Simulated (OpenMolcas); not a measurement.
Multiconfigurational calculation for Cr⁴⁺

- system: Cr⁴⁺, among 4 point charges of −1 e at 1.75 Å, square (D4h), whose field is part of the energies.
- method: state-averaged SS-CASPT2, IPEA shift 0.25, imaginary shift 0.1 hartree, closed shells 3s 3p correlated, active space 2 electrons in the shell 3d, basis ANO-RCC-VDZP, DKH2 scalar Hamiltonian, spin-orbit coupling by RASSI with atomic mean-field integrals (OpenMolcas)

## Input file
```
&GATEWAY
Coord
1

Cr 0.0 0.0 0.0
Basis=ANO-RCC-VDZP
Group=XYZ
NoMove
AngMom=0.0 0.0 0.0
AMFI
XField
2 Angstrom 0
1.750000 0.000000 0.000000 -1.000000
0.000000 1.750000 0.000000 -1.000000
&SEWARD
&RASSCF
FileOrb=start.orb
Symmetry=1
Spin=3
nActEl=2 0 0
Inactive=3 6
Ras2=5 0
CIRoot=10 10 1
SDav=10
CIMx=300
Iter=120 100
PrWF=0.3
OrbListing=Nothing
MaxOrb=0
>>> COPY $Project.JobIph JOB001
&RASSCF
FileOrb=start.orb
Symmetry=1
Spin=1
nActEl=2 0 0
Inactive=3 6
Ras2=5 0
CIRoot=15 15 1
SDav=15
CIMx=300
Iter=120 100
PrWF=0.3
OrbListing=Nothing
MaxOrb=0
>>> COPY $Project.JobIph JOB002
&RASSI
NrOfJobIphs=2 10 15
1 2 3 4 5 6 7 8 9 10
1 2 3 4 5 6 7 8 9 10 11 12 13 14 15
IphNames
JOB001
JOB002
EJob
SpinOrbit
DIPRint=1.0
SOCoupling=1000.0
Subsets=2
Property=9
'ANGMOM' 1 'ANGMOM' 2 'ANGMOM' 3 'MLTPL  1' 1 'MLTPL  1' 2 'MLTPL  1' 3
'AMFI' 1 'AMFI' 2 'AMFI' 3
SOProperty=3
'ANGMOM' 1 'ANGMOM' 2 'ANGMOM' 3
>>> COPY JOB001 $Project.JobIph
&CASPT2
Multistate=10 1 2 3 4 5 6 7 8 9 10
NoMult
Frozen=2 3
IPEA=0.25
Imaginary=0.1
MaxIter=60
WThr=0.0 0.3 0.05
PrWF=0.5
NoMix
>>> COPY JOB002 $Project.JobIph
&CASPT2
Multistate=15 1 2 3 4 5 6 7 8 9 10 11 12 13 14 15
NoMult
Frozen=2 3
IPEA=0.25
Imaginary=0.1
MaxIter=60
WThr=0.0 0.3 0.05
PrWF=0.5
NoMix
```

The file start.orb holds starting orbitals from an earlier step. A driver script formed the levels outside the program, from RASSI's spin-orbit matrix and the CASPT2 energies (for multi-state variants, the effective Hamiltonian), averaged over the components of each term or state. The log and the time are those of the CASPT2 step.

Run as:
```bash
OMP_NUM_THREADS=1 MOLCAS_MEM=1689 MOLCAS_PROJECT=a pymolcas a.inp > a.log  # once for each step of the input, in one work folder
```

## Output (extracts)
```
--- CASPT2 ---
Orbital specifications:
      -----------------------

      Symmetry species                           1   2
                                                ag  au
      Frozen orbitals                            2   3
      Inactive orbitals                          1   3
      Active orbitals                            5   0
      Secondary orbitals                         7  13
      Deleted orbitals                           0   0
      Number of basis functions                 15  19
Type of calculation                        SS-CASPT2
      Fock operator                              state-specific
      IPEA shift                                 0.25
      Real shift                                 0.00
      Imaginary shift                            0.10
      The input orbitals will be transformed to quasi-canonical
Reference energy:       -1050.8541667984
      E2 (Non-variational):      -0.2283036887
      Shift correction:          -0.0000623752
      E2 (Variational):          -0.2283660638
      Total energy:           -1051.0825328622
      Residual norm:              0.0000000899
      Reference weight:           0.96492
      Contributions to the CASPT2 correlation energy
      Active & Virtual Only:         -0.0033822440
      One Inactive Excited:          -0.0771351290
      Two Inactive Excited:          -0.1477863157
Reference energy:       -1050.8498827416
      E2 (Non-variational):      -0.2305473713
      Shift correction:          -0.0000652793
      E2 (Variational):          -0.2306126506
      Total energy:           -1051.0804953922
      Residual norm:              0.0000002763
      Reference weight:           0.96411
      Contributions to the CASPT2 correlation energy
      Active & Virtual Only:         -0.0036231187
      One Inactive Excited:          -0.0782433074
      Two Inactive Excited:          -0.1486809453
::    CASPT2 Root  1     Total energy:  -1051.08253286
::    CASPT2 Root  2     Total energy:  -1051.08049539
::    CASPT2 Root  3     Total energy:  -1051.08049539
::    CASPT2 Root  4     Total energy:  -1051.06928134
::    CASPT2 Root  5     Total energy:  -1051.06196398
::    CASPT2 Root  6     Total energy:  -1051.06196398
::    CASPT2 Root  7     Total energy:  -1051.05556033
::    CASPT2 Root  8     Total energy:  -1051.00511196
::    CASPT2 Root  9     Total energy:  -1051.00511199
::    CASPT2 Root 10     Total energy:  -1050.96140291
--- CASPT2 ---
Orbital specifications:
      -----------------------

      Symmetry species                           1   2
                                                ag  au
      Frozen orbitals                            2   3
      Inactive orbitals                          1   3
      Active orbitals                            5   0
      Secondary orbitals                         7  13
      Deleted orbitals                           0   0
      Number of basis functions                 15  19
Type of calculation                        SS-CASPT2
      Fock operator                              state-specific
      IPEA shift                                 0.25
      Real shift                                 0.00
      Imaginary shift                            0.10
      The input orbitals will be transformed to quasi-canonical
Reference energy:       -1050.7794787236
      E2 (Non-variational):      -0.2414397985
      Shift correction:          -0.0000731134
      E2 (Variational):          -0.2415129119
      Total energy:           -1051.0209916355
      Residual norm:              0.0000001421
      Reference weight:           0.96151
      Contributions to the CASPT2 correlation energy
      Active & Virtual Only:         -0.0079258825
      One Inactive Excited:          -0.0776723239
      Two Inactive Excited:          -0.1558415921
Reference energy:       -1050.7760623556
      E2 (Non-variational):      -0.2398833972
      Shift correction:          -0.0000708811
      E2 (Variational):          -0.2399542783
      Total energy:           -1051.0160166339
      Residual norm:              0.0000001032
      Reference weight:           0.96207
      Contributions to the CASPT2 correlation energy
      Active & Virtual Only:         -0.0074394520
      One Inactive Excited:          -0.0778676231
      Two Inactive Excited:          -0.1545763221
::    CASPT2 Root  1     Total energy:  -1051.02099164
::    CASPT2 Root  2     Total energy:  -1051.01601663
::    CASPT2 Root  3     Total energy:  -1051.01396545
::    CASPT2 Root  4     Total energy:  -1051.01396542
::    CASPT2 Root  5     Total energy:  -1051.00860942
::    CASPT2 Root  6     Total energy:  -1050.98611268
::    CASPT2 Root  7     Total energy:  -1050.98269903
::    CASPT2 Root  8     Total energy:  -1050.98269902
::    CASPT2 Root  9     Total energy:  -1050.97725572
::    CASPT2 Root 10     Total energy:  -1050.96519522
::    CASPT2 Root 11     Total energy:  -1050.95524815
::    CASPT2 Root 12     Total energy:  -1050.95524818
::    CASPT2 Root 13     Total energy:  -1050.92137270
::    CASPT2 Root 14     Total energy:  -1050.92182886
::    CASPT2 Root 15     Total energy:  -1050.81887014
```

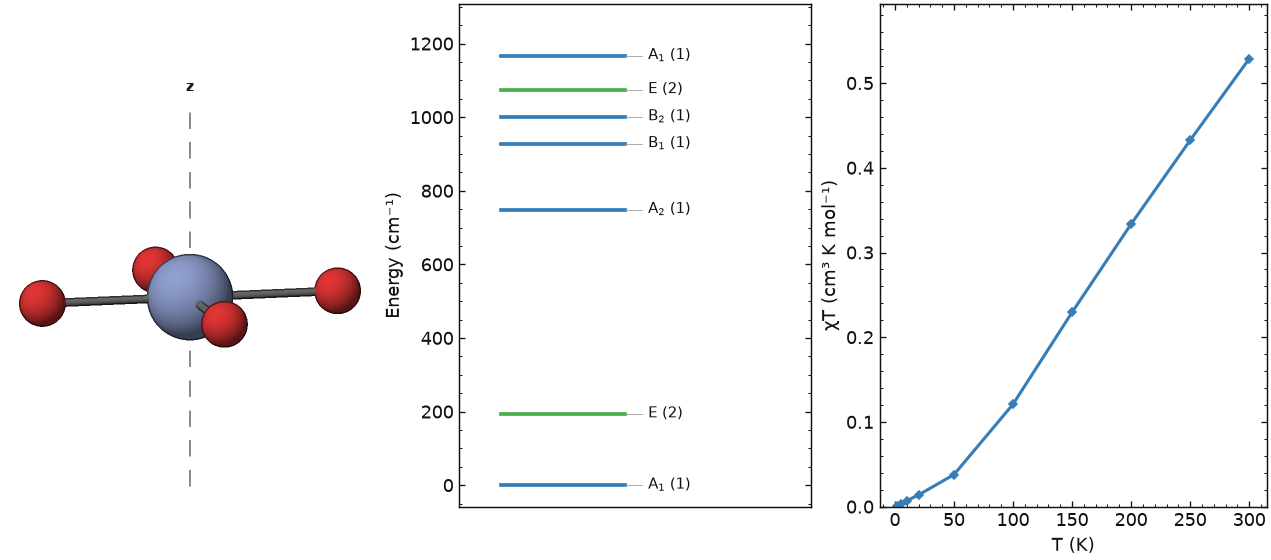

Fig. 1: Cr⁴⁺ (3d²) among 4 point charges of −1 e at 1.75 Å, arranged as: square (D4h), with its levels and susceptibility. Labels give the representation in O, Td, D4 or D3 as the site allows (double group for half-integer spin) where it could be assigned and, in brackets, the degeneracy; spin-free states, where drawn, share the zero of the spin-orbit levels. Powder susceptibility by Van Vleck's formula. The ground level is A₁, non-degenerate, 100 % from states of spin multiplicity 3. The next level lies at 194 cm⁻¹ (E). χT is close to 0 cm³ K mol⁻¹ at 2 K and 0.529 at 300 K, an effective moment of 2.06 μB.

## Results in brief

- outcome: converged
- energy of the lowest spin-free term: −1051.08253 hartree
- energy of the lowest spin-orbit level: −1051.08455 hartree
- CASPT2 correlation energy: −0.2284 hartree
- largest spread among components of a term: 0.0 cm⁻¹
- lowest reference weight: 0.956
- hardware: 1 thread of Arm Neoverse N1, 24 GiB of memory available, shared host
- wall time: 3.6 s

## Remarks

Caveats: point charges lack covalency, field too small at true ligand charges.
